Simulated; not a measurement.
# Geometry relaxation, with input and output: InGaN₂

The run: geometry relaxation of InGaN₂ (P3m1, 4 atoms in the cell). Method and program: DFT PBE, scalar-relativistic, plane waves, PAW, no spin polarisation.

The structure derives from a Materials Project entry. It belongs to a series of runs on one base structure; here: cell and atoms relaxed tightly for response.

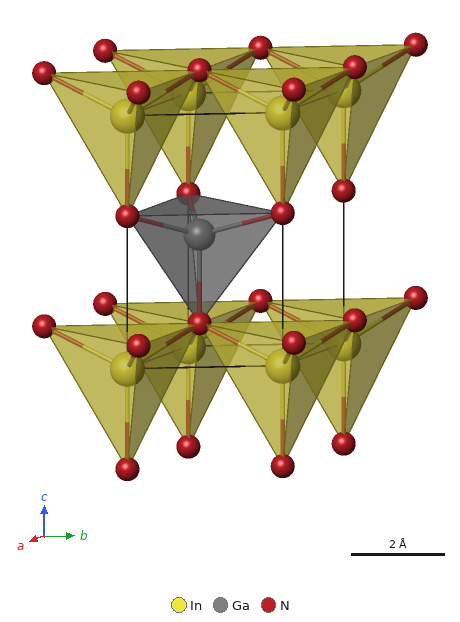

Figure 1. The structure as given in the input (polyhedral view of the cell of the calculation, seen slightly off an axis; polyhedra are completed across the faces of the cell).

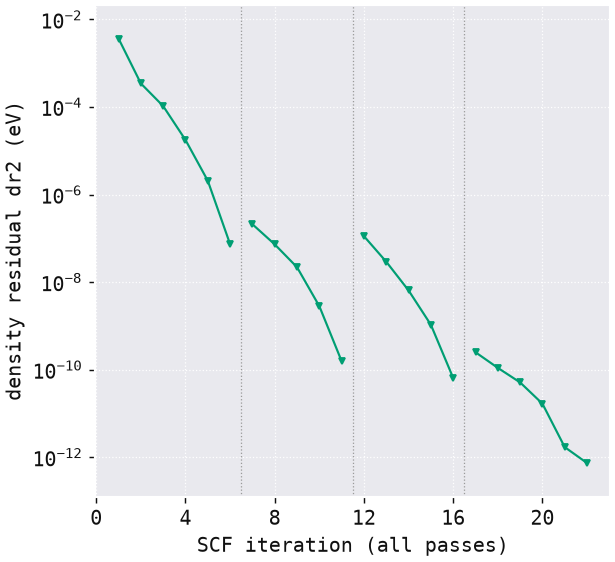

Figure 2. Convergence of the self-consistent field: density residual dr2 against the SCF iteration. The dotted lines part the SCF passes of the relaxation: geometry steps, rejected trials and re-solves on a re-selected basis. The passes take 6, 5, 5 and 6 iterations.

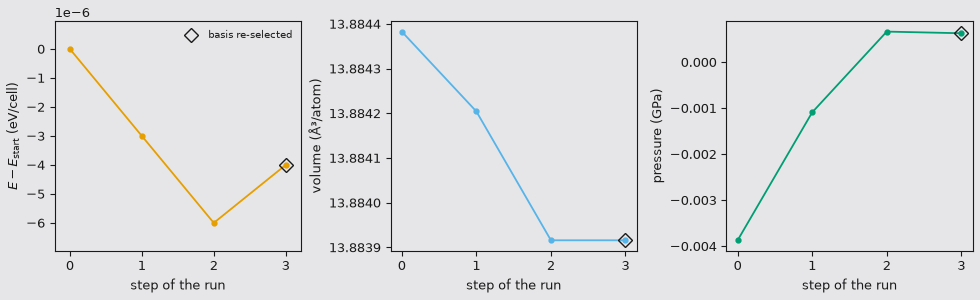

Figure 3. Progress of the relaxation, step by step (the first geometry is step 0 here and step 1 in the log). No atom moves by more than 0.005 Å. The lattice vectors keep their values. The space group stays P3m1 (No. 156). Over 2 geometry steps the energy falls by next to nothing (0.0 meV per cell of the calculation). The largest force component goes from 0.0044 to 0.00059 eV/Å. Pressure: 0.00 GPa at the start and 0.00 GPa at the end. A last SCF at the same geometry on a re-selected plane-wave basis shifts the energy by +0.0 meV per cell of the calculation. (Atoms are counted from 1 in the order of the input.)

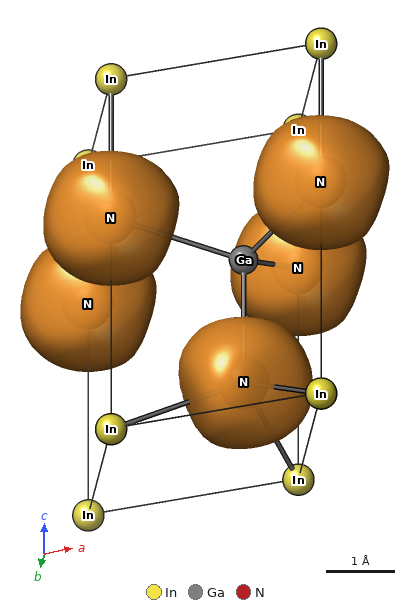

Figure 4. Isosurface of the ELF at 0.6 (orange), seen at an oblique angle. Core shells and regions of very low density are left out. Sticks mark near contacts. The outline is the cell set on symmetry axes. Profiles from the grid: Ga–N (1.95 Å): the ELF is about 0.50 at the midpoint. In–N (2.13 Å): the ELF is about 0.25 at the midpoint. In a PAW calculation such maps are meaningful between the atoms, not at the nuclei.

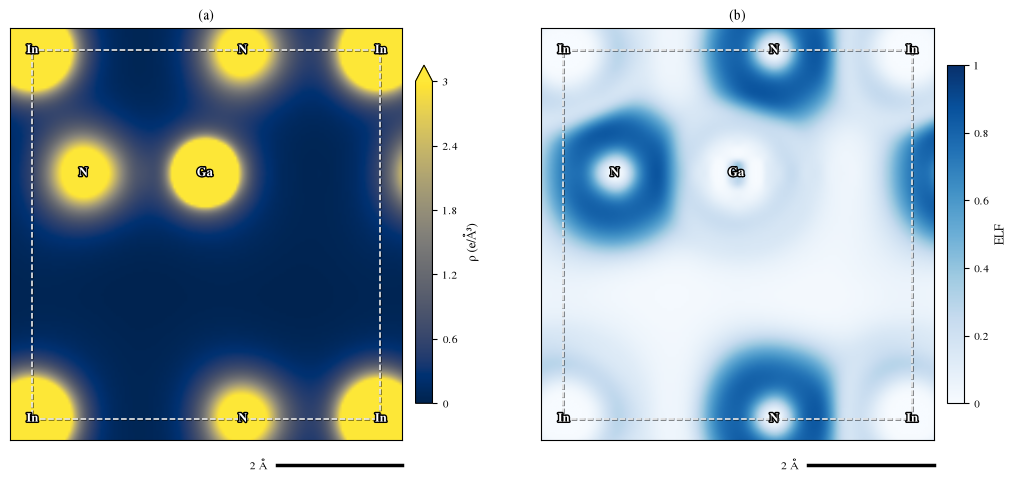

Figure 5. (a) valence charge density (pseudo); (b) electron localisation function on the (110) plane of the conventional cell. Atoms in the plane: In, Ga and N. Ga–N (1.95 Å): ρ at the midpoint is about 0.78 e/Å³; the ELF is about 0.50 at the midpoint. In–N (2.13 Å): ρ at the midpoint is about 0.62 e/Å³; the ELF is about 0.25 at the midpoint. Ga–N (2.05 Å): ρ is about 0.61 e/Å³ halfway; the ELF is about 0.45 at the midpoint. In–N (2.20 Å): ρ at the midpoint is about 0.54 e/Å³; the ELF is about 0.25 at the midpoint. Away from the nuclei the density in this plane falls to 0.02 e/Å³ at its lowest.

The input and output of the run follow.

**Input**
```yaml
crystal:
  lattice:
    - [3.3961095133, 0.0, 0.0]
    - [-1.6980547567, 2.9411171126, 0.0]
    - [0.0, 0.0, 5.5602265124]
  atoms:
    - { symbol: In, position: [0.0, 0.0, 0.9977728975] }
    - { symbol: Ga, position: [0.6666666667, 0.3333333333, 0.4955313007] }
    - { symbol: "N", position: [0.6666666667, 0.3333333333, 0.1455271306] }
    - { symbol: "N", position: [0.0, 0.0, 0.6027676712] }
basis:
  ecutwfc: 420
kpoints:
  mp_grid: { grid: [12, 12, 6] }
hamiltonian:
  xc: pbe
scf:
  occupations: { method: gaussian, width: 0.01 }
output:
  forces: true
  stress: true
  eigenvalues: true
  write_density: true
  write_potential: true
  elf: true
  volumetric_format: npy
relax:
  adjacent_minimum: "off"
  f_tol: 0.001
  max_steps: 60
  cell: { stress_tol: 0.01 }
```

Run as:
```bash
dft run input.yaml --threads 1 --pin off --max-ram 3072MiB --backend cpu --events-out ev --progress --plain --runs-dir out
```

**What the program printed**
```
Engine: dft, x86_64-unknown-linux-gnu
Pseudopotentials: kind: paw
Pseudopotential: In, paw, valence charge 13, recommended cutoff 420 eV (normal), In.paw
Pseudopotential: Ga, paw, valence charge 13, recommended cutoff 420 eV (normal), Ga.paw
Pseudopotential: N, paw, valence charge 5, recommended cutoff 420 eV (normal), N.paw
Functional definition: PBE
  parameter kappa = 0.804
  parameter beta = 0.06672455060314922
  exchange = pbe_x(kappa = kappa, mu = beta*pi^2/3)
  correlation = pbe_c(beta = beta)
Crystal: 4 atoms, lattice volume = 55.538 Å³
Basis set: ecut = 420 eV, 1099 PW (Γ), exchange–correlation on 48×48×80 points (8 copies of the dense FFT grid, shifted against one another)
Bands: 22, of which v1, the nominal top of the filled ones, is band 18 counted from 1 (17 counted from 0)
Symmetry: 6 space group operations
Space group: P3m1 (ITA 156), of the structure as read, at distance tolerance 3.8e-5 Å
k-points: 100 of 864 (time reversal used)
Non-local potential: In, projectors of the file, l = 0: 2, l = 1: 2, l = 2: 2, l = 3: 2
Non-local potential: Ga, projectors of the file, l = 0: 2, l = 1: 2, l = 2: 3, l = 3: 1
Non-local potential: N, projectors of the file, l = 0: 2, l = 1: 2, l = 2: 1
PAW form: soft (Blöchl's): semilocal exchange-correlation on the pseudo side does not see the compensation charge
PAW one-centre angular grid: In, 590 points (default); XC on 64 Gauss nodes
PAW one-centre angular grid: Ga, 590 points (default); XC on 64 Gauss nodes
PAW one-centre angular grid: N, 110 points (default); XC on 64 Gauss nodes
Initial density: superposition of atomic densities (neutral atoms: chi_scale 0, normalization atom), corrected by the library's trained network
Initial wavefunctions: pseudopotential atomic-orbital guess
Functional: x = pbe(κ = 0.804, μ = 0.2195149727645171), c = pbe(β = 0.06672455060314922)
SCF iter   1: F=—  HF=-10149.240390 eV  |F-HF|=—  |Δ(HF+E_count)|=         —  Δρ=2.37e-3  dr2=3.66e-3  ethr=1.77e-3  ⟨swp⟩=5.8  Hψ=9618  notcnv=0
preconditioner: auto → Resta (q_TF=auto, 2.538 Å⁻¹)  ε∞=4.8  [insulator: Δε(μ)=0.217 eV  Ē_g=15.373 eV  σ=0.010 eV  W_gap=1.00  n_scr=22 (ndim 8)  ℏωp=29.9 eV  f_vac=0.012  D(μ)=0.00/eV (n_scr^D=0)  ε∞_Penn≈4.8]
SCF iter   2: F=—  HF=-10149.240208 eV  |F-HF|=—  |Δ(HF+E_count)|=   1.83e-4  Δρ=8.08e-4  dr2=3.45e-4  ethr=1.02e-5  ⟨swp⟩=2.0  Hψ=3967  notcnv=0
SCF iter   3: F=—  HF=-10149.240280 eV  |F-HF|=—  |Δ(HF+E_count)|=   7.27e-5  Δρ=4.11e-4  dr2=1.05e-4  ethr=9.59e-7  ⟨swp⟩=2.2  Hψ=3059  notcnv=0
SCF iter   4: F=—  HF=-10149.240331 eV  |F-HF|=—  |Δ(HF+E_count)|=   5.12e-5  Δρ=1.45e-4  dr2=1.77e-5  ethr=2.91e-7  ⟨swp⟩=3.0  Hψ=4093  notcnv=0
SCF iter   5: F=—  HF=-10149.240328 eV  |F-HF|=—  |Δ(HF+E_count)|=   3.02e-6  Δρ=6.04e-5  dr2=2.07e-6  ethr=4.91e-8  ⟨swp⟩=2.3  Hψ=3160  notcnv=0
SCF iter   6: F=-10149.240330 eV  HF=-10149.240330 eV  |F-HF|=6.48e-8  |Δ(HF+E_count)|=   1.78e-6  Δρ=1.33e-5  dr2=7.35e-8  ethr=2.78e-10  ⟨swp⟩=6.7  Hψ=15134  notcnv=0
SCF 1 converged in 6 iterations: F = -10149.240330 eV  dr2 = 7.35e-8
  greatest PAW one-centre occupation: 0.995 electrons in one spin orbital (limit 2), on the Ga atom at site 1 (counted from 0), in its partial waves of l = 2
relax step   1: F+E_penalty+E_count = -10149.24033030 eV  Δ(F+E_penalty+E_count) = +0.000e0 eV  max|allowed force component| = 4.412e-3 eV/Å  Δτ_max = 0.0000 Å  P = -0.004 GPa  Ω = 55.538 Å³  (6 SCF iters, dr2 threshold 1.00e-7 eV, accepted)
Crystal: 4 atoms, lattice volume = 55.537 Å³
Initial density: handed on by an earlier stage of this run
Initial wavefunctions: those handed on with the density
iter 1 solved again at ethr=5.58e-10 eV; its pass at ethr=3.10e-3 eV (dr2=2.01e-7 eV) is discarded
SCF iter   1: F=—  HF=-10149.240341 eV  |F-HF|=—  |Δ(HF+E_count)|=         —  Δρ=2.23e-5  dr2=2.10e-7  ethr=5.58e-10  ⟨swp⟩=2.0  Hψ=11915  notcnv=0
preconditioner: auto → Resta (q_TF=auto, 2.538 Å⁻¹)  ε∞=4.8  [insulator: Δε(μ)=0.220 eV  Ē_g=15.374 eV  σ=0.010 eV  W_gap=1.00  n_scr=22 (ndim 8)  ℏωp=29.9 eV  f_vac=0.012  D(μ)=0.00/eV (n_scr^D=0)  ε∞_Penn≈4.8]
SCF iter   2: F=—  HF=-10149.240333 eV  |F-HF|=—  |Δ(HF+E_count)|=   8.41e-6  Δρ=1.07e-5  dr2=7.28e-8  ethr=5.58e-10  ⟨swp⟩=2.0  Hψ=3916  notcnv=0
SCF iter   3: F=—  HF=-10149.240333 eV  |F-HF|=—  |Δ(HF+E_count)|=   3.33e-8  Δρ=5.49e-6  dr2=2.19e-8  ethr=2.02e-10  ⟨swp⟩=3.0  Hψ=4186  notcnv=0
SCF iter   4: F=—  HF=-10149.240333 eV  |F-HF|=—  |Δ(HF+E_count)|=   1.06e-8  Δρ=1.61e-6  dr2=2.82e-9  ethr=6.10e-11  ⟨swp⟩=2.0  Hψ=3922  notcnv=0
SCF iter   5: F=-10149.240333 eV  HF=-10149.240333 eV  |F-HF|=8.19e-11  |Δ(HF+E_count)|=   1.41e-9  Δρ=5.50e-7  dr2=1.56e-10  ethr=4.39e-12  ⟨swp⟩=7.0  Hψ=11528  notcnv=0
SCF 2 converged in 5 iterations: F = -10149.240333 eV  dr2 = 1.56e-10
relax step   2: F+E_penalty+E_count = -10149.24033311 eV  Δ(F+E_penalty+E_count) = -2.818e-6 eV  max|allowed force component| = 3.131e-3 eV/Å  Δτ_max = 0.0001 Å  P = -0.001 GPa  Ω = 55.537 Å³  energy of the carried Pulay correction = +1.843e-6 eV  (5 SCF iters, dr2 threshold 1.58e-9 eV, accepted)
Crystal: 4 atoms, lattice volume = 55.536 Å³
iter 1 solved again at ethr=2.88e-10 eV; its pass at ethr=3.10e-3 eV (dr2=1.04e-7 eV) is discarded
SCF iter   1: F=—  HF=-10149.240345 eV  |F-HF|=—  |Δ(HF+E_count)|=         —  Δρ=1.92e-5  dr2=1.12e-7  ethr=2.88e-10  ⟨swp⟩=2.8  Hψ=11766  notcnv=0
SCF iter   2: F=—  HF=-10149.240336 eV  |F-HF|=—  |Δ(HF+E_count)|=   8.48e-6  Δρ=9.06e-6  dr2=2.92e-8  ethr=2.88e-10  ⟨swp⟩=2.0  Hψ=3905  notcnv=0
SCF iter   3: F=—  HF=-10149.240336 eV  |F-HF|=—  |Δ(HF+E_count)|=   4.33e-9  Δρ=3.41e-6  dr2=6.46e-9  ethr=8.11e-11  ⟨swp⟩=2.0  Hψ=3800  notcnv=0
SCF iter   4: F=—  HF=-10149.240336 eV  |F-HF|=—  |Δ(HF+E_count)|=   1.12e-9  Δρ=9.00e-7  dr2=1.06e-9  ethr=1.80e-11  ⟨swp⟩=2.1  Hψ=2906  notcnv=0
SCF iter   5: F=-10149.240336 eV  HF=-10149.240336 eV  |F-HF|=3.64e-12  |Δ(HF+E_count)|=  2.04e-10  Δρ=2.83e-7  dr2=6.46e-11  ethr=1.70e-12  ⟨swp⟩=6.1  Hψ=10792  notcnv=0
SCF 3 converged in 5 iterations: F = -10149.240336 eV  dr2 = 6.46e-11
relax step   3: F+E_penalty+E_count = -10149.24033642 eV  Δ(F+E_penalty+E_count) = -3.304e-6 eV  max|allowed force component| = 5.954e-4 eV/Å  Δτ_max = 0.0001 Å  P = +0.001 GPa  Ω = 55.536 Å³  energy of the carried Pulay correction = +4.794e-6 eV  (5 SCF iters, dr2 threshold 6.13e-10 eV, accepted)
Initial wavefunctions: pseudopotential atomic-orbital guess (no wavefunctions were taken with the density)
iter 1 solved again at ethr=2.27e-8 eV; its pass at ethr=3.10e-3 eV (dr2=8.17e-6 eV) is discarded
SCF iter   1: F=—  HF=-10149.240342 eV  |F-HF|=—  |Δ(HF+E_count)|=         —  Δρ=1.46e-6  dr2=2.50e-10  ethr=2.27e-8  ⟨swp⟩=3.8  Hψ=16467  notcnv=0
eigensolver tolerance schedule: the retry pair's looser diagonalisation over-reported the residual by 32694.37 of it (diagonalisation noise at 0.31 of the residual, at the tolerance the schedule requests for it); recorded, not acted on — ethr = c·dr2/N_el stays at c = 1.0e-1
SCF iter   2: F=—  HF=-10149.240334 eV  |F-HF|=—  |Δ(HF+E_count)|=   7.86e-6  Δρ=7.97e-7  dr2=1.10e-10  ethr=1.00e-12  ⟨swp⟩=3.8  Hψ=5930  notcnv=0
SCF iter   3: F=—  HF=-10149.240334 eV  |F-HF|=—  |Δ(HF+E_count)|=  8.73e-11  Δρ=5.54e-7  dr2=5.11e-11  ethr=1.00e-12  ⟨swp⟩=1.0  Hψ=2200  notcnv=0
SCF iter   4: F=—  HF=-10149.240334 eV  |F-HF|=—  |Δ(HF+E_count)|=  1.02e-10  Δρ=1.66e-7  dr2=1.67e-11  ethr=1.00e-12  ⟨swp⟩=1.0  Hψ=2200  notcnv=0
SCF iter   5: F=—  HF=-10149.240334 eV  |F-HF|=—  |Δ(HF+E_count)|=  3.64e-12  Δρ=1.13e-7  dr2=1.70e-12  ethr=1.00e-12  ⟨swp⟩=1.0  Hψ=2200  notcnv=0
SCF iter   6: F=-10149.240334 eV  HF=-10149.240334 eV  |F-HF|=1.82e-12  |Δ(HF+E_count)|=  1.82e-12  Δρ=7.78e-8  dr2=7.36e-13  ethr=1.00e-12  ⟨swp⟩=5.0  Hψ=8451  notcnv=0
SCF 4 converged in 6 iterations: F = -10149.240334 eV  dr2 = 7.36e-13
relax step   4: F+E_penalty+E_count = -10149.24033401 eV  Δ(F+E_penalty+E_count) = +2.414e-6 eV  max|allowed force component| = 5.930e-4 eV/Å  Δτ_max = 0.0000 Å  P = +0.001 GPa  Ω = 55.536 Å³  stress off target by 1.75e-3 GPa  SCF on the basis re-selected at this cell (its energy is not comparable with the rows above)  (6 SCF iters)
basis re-selected at this cell: Δ(F+E_penalty+E_count) = +2.414e-6 eV, ΔP = -0.000 GPa vs the last step (what re-selecting the basis moved, of the pressure what is left beyond the Pulay correction that the steps carried, after the strain that the cell walked since its last selection, with what the two solves' SCF thresholds leave and, on support functions, any second-order correction that the steps lacked; it is no measure of the basis error at this ecutwfc). This SCF's stress stands 1.75e-3 GPa from its target on what of the cell is left free (relax.cell.stress_tol is 1.00e-2 GPa) and its largest allowed force component is 5.93e-4 eV/Å (relax.f_tol is 1.00e-3 eV/Å): within both
SCF converged after 6 iterations
Free energy (F): -10149.240334 eV
Harris-Foulkes:  -10149.240334 eV  (|F-HF|=1.82e-12)
Internal energy: -10149.240334 eV  (E = F + TS)
E sigma→0 (E₀):  -10149.240334 eV
Fermi energy:    9.361504 eV
--- Per-component energies (eV) ---
  E_band       = -23.057055
  E_kinetic    = 618.014728
  E_local      = -3301.971441  (includes V_loc(G=0)·N_el)
  E_nonlocal   = 889.419013
  E_hartree    = 1421.994130
  E_xc         = -402.100685
  E_vxc        = -307.296532  (∫ρ·V_xc dr)
  E_paw        = -6405.832870  (= ΣΔE_a)
  E_vpaw       = -765.211186  (= ΣTr[D̂ρ^β])
  E_aug_tail   = 0.000094  (compensation charges beyond the density's cutoff)
  E_ewald      = -2968.763302
  E_smearing   = -0.000000  (= −TS)
  E_closure    = -0.000000  (closes the sum)
  Σ components = -10149.240334   (vs F -10149.240334, Δ=0.00e0)
--- Forces (eV/Å), atoms counted from 1 ---
  atom   1  In     0.00000000    -0.00000000     0.00059304
  atom   2  Ga    -0.00000000     0.00000000    -0.00038495
  atom   3  N      0.00000000     0.00000000     0.00016270
  atom   4  N      0.00000000    -0.00000000    -0.00037070
  max |Σ_I F_I| component: 8.08e-8 eV/Å
--- Stress (GPa, compression-positive) ---
        0.001753       0.000000      -0.000000
        0.000000       0.001753      -0.000000
       -0.000000      -0.000000      -0.001621
  P = ⅓ Tr σ = 0.0006 GPa (0.006 kbar)
--- Band table (eV; the first three rows and the last of 100) ---
  k-point 0: bands = ["-5.8449", "-5.6153", "-4.4433", "-4.4433", "-4.3681", "-4.3002", "-4.3002", "-4.1087", "-4.1087", "-3.7480", "-3.7480", "-2.4625", "2.8740", "8.1040", "8.1040", "8.9512", "9.2513", "9.2513", "9.4714", "12.4276", "16.6366", "18.1863"]
  k-point 1: bands = ["-5.8177", "-5.5978", "-4.4435", "-4.4435", "-4.3194", "-4.3027", "-4.3027", "-4.1054", "-4.1054", "-3.7489", "-3.7489", "-2.6998", "3.2637", "8.0042", "8.1512", "8.1512", "9.1989", "9.1989", "10.3395", "12.4335", "16.4434", "18.1932"]
  k-point 2: bands = ["-5.7686", "-5.5558", "-4.4438", "-4.4438", "-4.3078", "-4.3078", "-4.1467", "-4.0988", "-4.0988", "-3.7507", "-3.7507", "-3.2150", "4.2223", "6.7832", "8.2638", "8.2638", "9.0762", "9.0762", "11.2600", "12.4130", "15.9968", "18.0117"]
  k-point 99: bands = ["-5.7849", "-5.3933", "-4.3700", "-4.3387", "-4.3341", "-4.2934", "-3.9935", "-3.9255", "-3.8408", "-3.8046", "-2.4317", "-1.6488", "3.3471", "4.0587", "5.3943", "5.8981", "7.5299", "8.0639", "14.4356", "14.6003", "15.0890", "16.1465"]
--- Relaxed structure (3 steps of the walk, 3 accepted, 1 SCFs on fresh bases) ---
  F+E_penalty+E_count = -10149.24033401 eV   max|allowed force component| = 5.930e-4 eV/Å   (the final SCF, on the basis selected at the relaxed cell)
  cell:  # Å, volume = 55.5357 Å³
    - [3.3959455345577076, 2.8866124256250477e-11, 3.701762809304398e-21]
    - [-1.6979727673038527, 2.940975102780867, -1.850881404654111e-21]
    - [6.060652530235402e-21, 4.939884652072609e-32, 5.560576868301675]
  atoms:
    - { symbol: In, position: [-3.7004632512253704e-17, -1.1577552625623559e-34, 0.9977960172442197] }
    - { symbol: Ga, position: [0.6666666666666667, 0.3333333333333333, 0.4955467238958035] }
    - { symbol: N, position: [0.6666666666666667, 0.3333333333333333, 0.1455115964799977] }
    - { symbol: N, position: [-3.7010222356486264e-17, 5.6702456257004686e-36, 0.6027446623799794] }
```

**Trajectory as extended XYZ (Å, eV, eV/Å), 4 frames, from step=1 to step=4**
```
4
Lattice="3.3961 0.0000 0.0000 -1.6981 2.9411 0.0000 0.0000 0.0000 5.5602" Properties=species:S:1:pos:R:3:forces:R:3 step=1 energy=-10149.24033 pressure_GPa=-0.00
In    0.0000    0.0000    5.5478    0.0000   0.0000   0.0044
Ga    1.6981    0.9804    2.7553    0.0000   0.0000   0.0024
N     1.6981    0.9804    0.8092    0.0000   0.0000  -0.0035
N     0.0000    0.0000    3.3515    0.0000   0.0000  -0.0032
4
Lattice="3.3960 0.0000 0.0000 -1.6980 2.9410 0.0000 0.0000 0.0000 5.5605" Properties=species:S:1:pos:R:3:forces:R:3 step=2 energy=-10149.24033 pressure_GPa=-0.00
In    0.0000    0.0000    5.5483    0.0000   0.0000   0.0006
Ga    1.6980    0.9803    2.7554    0.0000   0.0000   0.0031
N     1.6980    0.9803    0.8092    0.0000   0.0000  -0.0020
N     0.0000    0.0000    3.3517    0.0000   0.0000  -0.0017
4
Lattice="3.3959 0.0000 0.0000 -1.6980 2.9410 0.0000 0.0000 0.0000 5.5606" Properties=species:S:1:pos:R:3:forces:R:3 step=3 energy=-10149.24034 pressure_GPa=0.00
In    0.0000    0.0000    5.5483    0.0000   0.0000   0.0006
Ga    1.6980    0.9803    2.7555    0.0000   0.0000  -0.0004
N     1.6980    0.9803    0.8091    0.0000   0.0000   0.0002
N     0.0000    0.0000    3.3516    0.0000   0.0000  -0.0004
4
Lattice="3.3959 0.0000 0.0000 -1.6980 2.9410 0.0000 0.0000 0.0000 5.5606" Properties=species:S:1:pos:R:3:forces:R:3 step=4 energy=-10149.24033 pressure_GPa=0.00
In    0.0000    0.0000    5.5483    0.0000   0.0000   0.0006
Ga    1.6980    0.9803    2.7555    0.0000   0.0000  -0.0004
N     1.6980    0.9803    0.8091    0.0000   0.0000   0.0002
N     0.0000    0.0000    3.3516    0.0000   0.0000  -0.0004
```

**Summary**

- outcome: converged
- space group (tolerance 0.01 Å): P3m1 (156)
- electrons treated: 36
- free energy: −10149.2403 eV
- Fermi energy: 9.362 eV
- gap on the k-point mesh: 0.22 eV
- pressure: 0.00 GPa
- final volume: 55.54 Å³
- largest force (length of the vector) at the end: 0.001 eV/Å
- final cell: a = 3.396 Å, b = 3.396 Å, c = 5.561 Å, α = 90.00°, β = 90.00°, γ = 120.00°
- hardware: 1 thread of Intel Xeon (Granite Rapids), 32 GiB of memory available, shared host
- wall time: 24 s
- peak memory: 0.49 GiB
